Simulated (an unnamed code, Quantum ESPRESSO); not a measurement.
## AlAs (F-43m): third-order response

Which lines does AlAs (F-43m) show in Raman and infrared spectra?

Program: Quantum ESPRESSO 8.0 development, patched. Level of theory: DFT LDA, scalar-relativistic, plane waves, PseudoDojo norm-conserving pseudopotentials. Results are calculated unless marked as measured.

**1. Set-up**

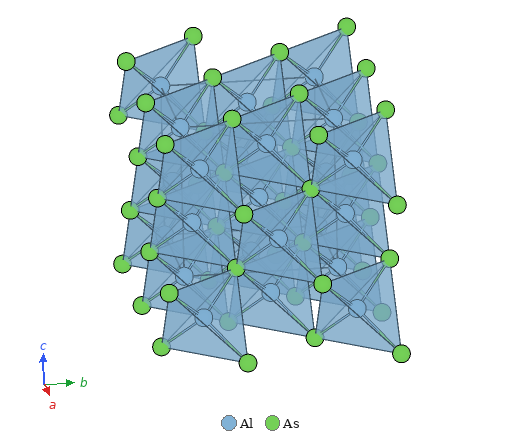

The cell as given, slightly off an axis (aluminium light blue, arsenic green). 2×1×1 cells are drawn. This picture shows the conventional cell, with its axes. Some periodic images of atoms are drawn too.

**2. A probe with smearing**

Before anything dear is run, a loose run with smearing shows whether this is a metal and how far the cell is from rest.

probe.in

```
 &control
    calculation='scf',
    prefix='x',
    outdir='./tmp',
    pseudo_dir='./pseudo',
    tprnfor=.true.,
    tstress=.true.,
    verbosity='high',
 /
 &system
    ibrav=2,
    celldm(1)=10.69736165,
    nat=2,
    ntyp=2,
    ecutwfc=80.0,
    occupations='smearing',
    smearing='gaussian',
    degauss=0.01,
 /
 &electrons
    conv_thr=1.0d-07,
    mixing_beta=0.7,
    electron_maxstep=100,
 /
ATOMIC_SPECIES
 Al     26.9815  Al.upf
 As     74.9216  As.upf
ATOMIC_POSITIONS crystal
 Al     0.000000000   0.000000000   0.000000000
 As     0.250000000   0.250000000   0.250000000
K_POINTS automatic
 6 6 6 0 0 0
```

On the command line:

```console
$ OMP_NUM_THREADS=1 mpirun -n 4 pw.x -nk 4 -in probe.in > probe.out
```

Output:

```text
[banners, grids, parts of the stress and lines that vanish by symmetry left out]
Program PWSCF v.8.0dev
     bravais-lattice index     =            2
     lattice parameter (alat)  =      10.6974  a.u.
[...]
kinetic-energy cutoff     =      80.0000  Ry
     charge density cutoff     =     320.0000  Ry
     scf convergence threshold =      1.0E-07
[...]
Exchange-correlation= SLA-PW-NOGX-NOGC
                           (   1   4   0   0   0   0   0)
[...]
24 Sym. Ops. (no inversion) found
[...]
(     0          1          0      )
                  (     0          0          1      )
[...]
(  0.0000000  1.0000000  0.0000000 )
                  (  0.0000000  0.0000000  1.0000000 )
[...]
(     1          0         -1      )
                  (     0          0         -1      )
[...]
(  0.0000000  1.0000000  0.0000000 )
[...]
(    -1          0          1      )
                  (    -1          0          0      )
[...]
(  0.0000000  0.0000000  1.0000000 )
                  (  0.0000000 -1.0000000  0.0000000 )
[...]
number of k points=    16  Gaussian smearing, width (Ry)=  0.0100
[...]
End of self-consistent calculation
[...]
the Fermi energy is     6.8684 ev
!    total energy              =    -216.74324414 Ry
[...]
convergence has been achieved in   6 iterations
[...]
atom    1 type  1   force =     0.00000000    0.00000000    0.00000000
     atom    2 type  2   force =     0.00000000    0.00000000    0.00000000
[...]
Total force =     0.000000     Total SCF correction =     0.000000
[...]
total   stress  (Ry/bohr**3)                   (kbar)     P=      -15.22
[...]
XML data file, charge density, pseudopotentials, collected wavefunctions

   JOB DONE.
```

Run time: 6.4 s. Hardware: 4 MPI ranks of Arm Neoverse N1, shared host; 25 s of CPU time.

This step gave:

* volume per atom: 22.67 Å³
* pressure: -1.522 GPa
* gap on the k-mesh: 1.349 eV

A gap of 1.3 eV opens on this mesh, so the crystal is taken as an insulator; the start stands at -1.5 GPa.

**3. Relaxation**

The relaxation runs at a cutoff a fifth above that of the response, since stress converges more slowly with the basis than frequencies do. Forces and stress are brought to rest with tight thresholds.

relax.in

```
 &control
    calculation='vc-relax',
    prefix='x',
    outdir='./tmp',
    pseudo_dir='./pseudo',
    tprnfor=.true.,
    tstress=.true.,
    forc_conv_thr=2.0d-05,
    etot_conv_thr=1.0d-07,
    nstep=40,
 /
 &system
    ibrav=2,
    celldm(1)=10.69736165,
    nat=2,
    ntyp=2,
    ecutwfc=96,
    occupations='fixed',
    nbnd=11,
 /
 &electrons
    conv_thr=1.0d-11,
    mixing_beta=0.7,
    electron_maxstep=100,
 /
 &ions
 /
 &cell
    press_conv_thr=0.2,
 /
ATOMIC_SPECIES
 Al     26.9815  Al.upf
 As     74.9216  As.upf
ATOMIC_POSITIONS crystal
 Al     0.000000000   0.000000000   0.000000000
 As     0.250000000   0.250000000   0.250000000
K_POINTS automatic
 10 10 10 0 0 0
```

On the command line:

```console
$ OMP_NUM_THREADS=1 mpirun -n 4 pw.x -nk 4 -in relax.in > relax.out
```

Output:

```text
[banners, grids, parts of the stress and lines that vanish by symmetry left out]
[banner, memory and clock lines left out]
Program PWSCF v.8.0dev

[...]
kinetic-energy cutoff     =      96.0000  Ry
     charge density cutoff     =     384.0000  Ry
     scf convergence threshold =      1.0E-11
[...]
energy convergence thresh.=      1.0E-07
     force convergence thresh. =      2.0E-05
     press convergence thresh. =      2.0E-01
     Exchange-correlation= SLA-PW-NOGX-NOGC
                           (   1   4   0   0   0   0   0)
[...]
24 Sym. Ops. (no inversion) found
[...]
number of k points=    47
[...]
c_bands: 1 eigenvalues not converged on the other pools
[...]
End of self-consistent calculation
[...]
highest occupied, lowest unoccupied level (ev):     6.2466    7.6012
!    total energy              =    -216.74432939 Ry
[...]
convergence has been achieved in  10 iterations
[...]
atom    1 type  1   force =     0.00000000    0.00000000    0.00000000
     atom    2 type  2   force =     0.00000000    0.00000000    0.00000000
     Total force =     0.000000     Total SCF correction =     0.000000
[...]
total   stress  (Ry/bohr**3)                   (kbar)     P=      -14.10
[...]
number of bfgs steps    =   0
[...]
CELL_PARAMETERS (alat= 10.69736165)
[...]
ATOMIC_POSITIONS (crystal)
Al               0.0000000000        0.0000000000        0.0000000000
As               0.2500000000        0.2500000000        0.2500000000
[...]
New effective cutoffs (rho, wfc):  385.47   96.45
[...]
End of self-consistent calculation
[...]
highest occupied, lowest unoccupied level (ev):     6.3259    7.6688
!    total energy              =    -216.74450212 Ry
[...]
convergence has been achieved in   5 iterations
[...]
atom    1 type  1   force =     0.00000000    0.00000000    0.00000000
     atom    2 type  2   force =     0.00000000   -0.00000000    0.00000000
     Total force =     0.000000     Total SCF correction =     0.000000
[...]
total   stress  (Ry/bohr**3)                   (kbar)     P=       -9.03
[...]
number of bfgs steps    =   1
[...]
CELL_PARAMETERS (alat= 10.69736165)
[...]
ATOMIC_POSITIONS (crystal)
Al               0.0000000000        0.0000000000        0.0000000000
As               0.2500000000        0.2500000000        0.2500000000
[...]
New effective cutoffs (rho, wfc):  388.27   97.15
[...]
End of self-consistent calculation
[...]
highest occupied, lowest unoccupied level (ev):     6.4464    7.7714
!    total energy              =    -216.74461563 Ry
[...]
convergence has been achieved in   7 iterations
[...]
atom    1 type  1   force =     0.00000000    0.00000000    0.00000000
     atom    2 type  2   force =    -0.00000000    0.00000000   -0.00000000
     Total force =     0.000000     Total SCF correction =     0.000000
[...]
total   stress  (Ry/bohr**3)                   (kbar)     P=       -1.10
[...]
number of bfgs steps    =   2
[...]
CELL_PARAMETERS (alat= 10.69736165)
[...]
ATOMIC_POSITIONS (crystal)
[...]
New effective cutoffs (rho, wfc):  388.65   97.25
[...]
End of self-consistent calculation
[...]
highest occupied, lowest unoccupied level (ev):     6.4631    7.7856
!    total energy              =    -216.74461728 Ry
[...]
convergence has been achieved in   7 iterations
[...]
atom    1 type  1   force =     0.00000000    0.00000000    0.00000000
     atom    2 type  2   force =    -0.00000000   -0.00000000   -0.00000000
     Total force =     0.000000     Total SCF correction =     0.000000
[...]
total   stress  (Ry/bohr**3)                   (kbar)     P=        0.02
[...]
number of bfgs steps    =   3
[...]
small trust_radius: resetting bfgs history
[...]
CELL_PARAMETERS (alat= 10.69736165)
[...]
ATOMIC_POSITIONS (crystal)
[...]
New effective cutoffs (rho, wfc):  388.65   97.25
[...]
End of self-consistent calculation
[...]
highest occupied, lowest unoccupied level (ev):     6.4630    7.7855
!    total energy              =    -216.74461728 Ry
[...]
convergence has been achieved in   3 iterations
[...]
atom    1 type  1   force =    -0.00000000   -0.00000000    0.00000000
     atom    2 type  2   force =     0.00000000    0.00000000   -0.00000000
     Total force =     0.000000     Total SCF correction =     0.000000
[...]
total   stress  (Ry/bohr**3)                   (kbar)     P=        0.01
[...]
bfgs converged in   5 scf cycles and   4 bfgs steps
[...]
End of BFGS Geometry Optimization
     Final enthalpy           =    -216.7446172784 Ry
     File ./tmp/x.bfgs deleted, as requested
[...]
CELL_PARAMETERS (alat= 10.69736165)
[...]
ATOMIC_POSITIONS (crystal)
Al              -0.0000000000        0.0000000000       -0.0000000000
As               0.2500000000        0.2500000000        0.2500000000
[...]
Final scf calculation at the relaxed structure.
[...]
kinetic-energy cutoff     =      96.0000  Ry
     charge density cutoff     =     384.0000  Ry
     scf convergence threshold =      1.0E-13
[...]
press convergence thresh. =      2.0E-01
     Exchange-correlation= SLA-PW-NOGX-NOGC
                           (   1   4   0   0   0   0   0)
[...]
24 Sym. Ops. (no inversion) found
[...]
number of k points=    47
[...]
End of self-consistent calculation
[...]
highest occupied, lowest unoccupied level (ev):     6.4630    7.7855
!    total energy              =    -216.74461236 Ry
[...]
convergence has been achieved in  12 iterations
[...]
atom    1 type  1   force =     0.00000000    0.00000000    0.00000000
     atom    2 type  2   force =     0.00000000    0.00000000    0.00000000
     Total force =     0.000000     Total SCF correction =     0.000000
[...]
total   stress  (Ry/bohr**3)                   (kbar)     P=       -0.00
[...]
XML data file, charge density, pseudopotentials, collected wavefunctions
```

Wall time 89 s (4 MPI ranks); 5.9 min of CPU time.

Step by step:

```csv
step,energy less that of the first step (eV),largest force (eV/Å),pressure (GPa),volume (Å³)
1,0.0000,0.0000,-1.41,45.35
2,-0.0024,0.0000,-0.90,45.02
3,-0.0039,0.0000,-0.11,44.54
4,-0.0039,0.0000,0.00,44.47
5,-0.0039,0.0000,0.00,44.47
6,-0.0039,0.0000,0.00,44.47
```

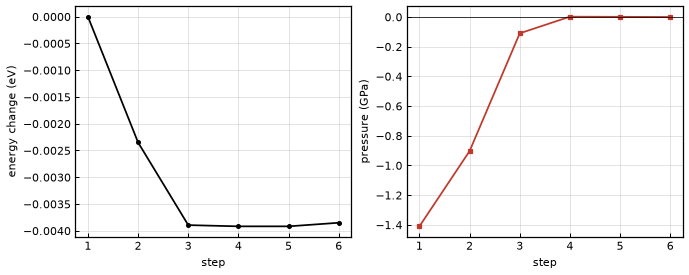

Energy and pressure along the relaxation.

```csv
"conventional cell, symmetrised",before,after,change
a (Å),5.661,5.624,-0.6 %
b (Å),5.661,5.624,-0.6 %
c (Å),5.661,5.624,-0.6 %
volume (Å³/atom),22.67,22.24,-1.9 %
```

Final coordinates:

```cif
data_structure
_symmetry_space_group_name_H-M 'P 1'
_symmetry_Int_Tables_number 1
_cell_length_a 3.9768
_cell_length_b 3.9768
_cell_length_c 3.9768
_cell_angle_alpha 60.000
_cell_angle_beta 60.000
_cell_angle_gamma 60.000
_cell_volume 44.47
loop_
_atom_site_label
_atom_site_type_symbol
_atom_site_fract_x
_atom_site_fract_y
_atom_site_fract_z
_atom_site_occupancy
Al1 Al 0.00000 0.00000 0.00000 1
As2 As 0.25000 0.25000 0.25000 1
```

The last row of the table of steps is pw.x's closing run on a basis chosen anew for the final cell, so its energy can jump.

This step gave:

- volume per atom: 22.24 Å³
- pressure: 0 GPa
- gap on the k-mesh: 1.322 eV

The volume changes by -1.9 % from the cell with which this run began.

**4. Self-consistent run for the response**

The response is built on this ground state, so it is converged far tighter than an energy would need. With a gap, occupations are fixed, which also allows the response to an electric field.

scf.in

```
 &control
    calculation='scf',
    prefix='x',
    outdir='./tmp',
    pseudo_dir='./pseudo',
    tprnfor=.true.,
    tstress=.true.,
 /
 &system
    ibrav=2,
    celldm(1)=10.62802548,
    nat=2,
    ntyp=2,
    ecutwfc=80.0,
    occupations='fixed',
    nbnd=11,
 /
 &electrons
    conv_thr=1.0d-12,
    mixing_beta=0.7,
    electron_maxstep=100,
 /
ATOMIC_SPECIES
 Al     26.9815  Al.upf
 As     74.9216  As.upf
ATOMIC_POSITIONS crystal
 Al     0.000000000   0.000000000   0.000000000
 As     0.250000000   0.250000000   0.250000000
K_POINTS automatic
 12 12 12 0 0 0
```

On the command line:

```console
$ OMP_NUM_THREADS=1 mpirun -n 4 pw.x -nk 4 -in scf.in > scf.out
```

Output:

```text
[banners, grids, parts of the stress and lines that vanish by symmetry left out]
[banner, memory and clock lines left out]
Program PWSCF v.8.0dev

[...]
kinetic-energy cutoff     =      80.0000  Ry
     charge density cutoff     =     320.0000  Ry
     scf convergence threshold =      1.0E-12
[...]
Exchange-correlation= SLA-PW-NOGX-NOGC
                           (   1   4   0   0   0   0   0)
[...]
24 Sym. Ops. (no inversion) found
[...]
number of k points=    72
[...]
c_bands: 1 eigenvalues not converged on the other pools
[...]
End of self-consistent calculation
[...]
highest occupied, lowest unoccupied level (ev):     6.4629    7.7857
!    total energy              =    -216.74449647 Ry
[...]
convergence has been achieved in  11 iterations
[...]
atom    1 type  1   force =     0.00000000    0.00000000    0.00000000
     atom    2 type  2   force =     0.00000000    0.00000000    0.00000000
     Total force =     0.000000     Total SCF correction =     0.000000
[...]
total   stress  (Ry/bohr**3)                   (kbar)     P=       -1.19
[...]
XML data file, charge density, pseudopotentials, collected wavefunctions
```

The job ended after 33 s (4 MPI ranks; 2.2 min of CPU time).

This step gave:

```yaml
pressure: -0.119 GPa
gap_on_the_k_mesh: 1.323 eV
```

The cell stands at -0.12 GPa, close enough for phonons.

(Part 1 of 3 ends here.)

[Host names and launcher messages were left out of these logs when they were recorded.]

[Logs are printed without paths, hosts, clocks, repeated set-up lines and the standing remarks that a program may print on its own settings, such as how far it seeks lower states.]

[Hosts, paths, dates, database ids (printed as entryN), source tags and the programs' standing remarks are cut or masked in the printed files.]
